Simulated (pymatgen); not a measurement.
# Which structure gives this powder pattern?

A compound of mercury and selenium in the ratio 1 : 1, with a density of 8.27 g/cm³, gives this powder pattern with Mo Kα radiation (0.7107 Å). What is its structure?

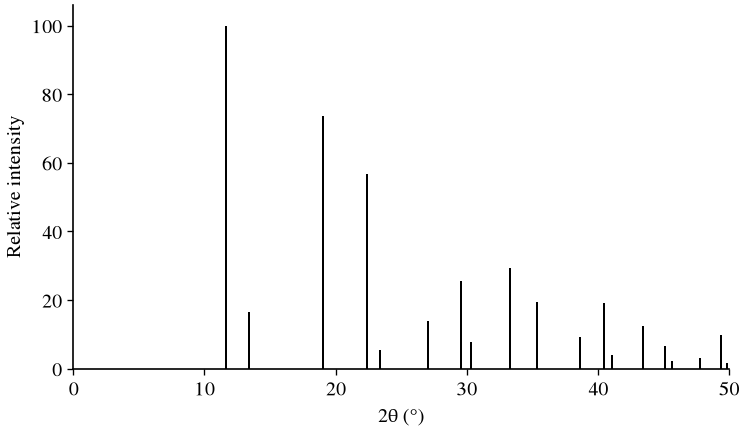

## Solution

1. With Mo Kα radiation (0.7107 Å) the first seven lines stand at 2θ = 11.62°, 13.43°, 19.04°, 22.36°, 23.37°, 27.05° and 29.53°. Their sin² θ stand to each other as 3, 4, 8, 11, 12, 16 and 19, sums of three squares. Only lines with all indices odd or all even occur, so the lattice is face-centred cubic, with a = 6.078 Å.
2. A formula unit weighs 279.6 g/mol. With the density of 8.27 g/cm³ the cell holds ρa³N_A/M = 4.00 of them, so four.
3. Four mercury atoms on a face-centred lattice leave two likely places for the four selenium atoms: halfway along the edges (rock salt) or at a quarter of the cell's diagonals (zinc blende). In rock salt the two kinds scatter in phase for (200) and in opposite phase for (111); in zinc blende it is (200) that they weaken. Counting electrons, (200) should have about 3.4 times the intensity of (111) in rock salt and 0.16 times in zinc blende. The pattern shows 0.16, so it is zinc blende.

HgSe has the zinc blende structure, space group F4̄3m, a = 6.078 Å. Each atom has four neighbours of the other kind at √3a/4 = 2.63 Å. (The pattern is a simulation.)

Cost of the run (pymatgen, X-ray powder pattern, HgSe): 1.5 s of wall time on 1 thread of Arm Neoverse V2, shared host.
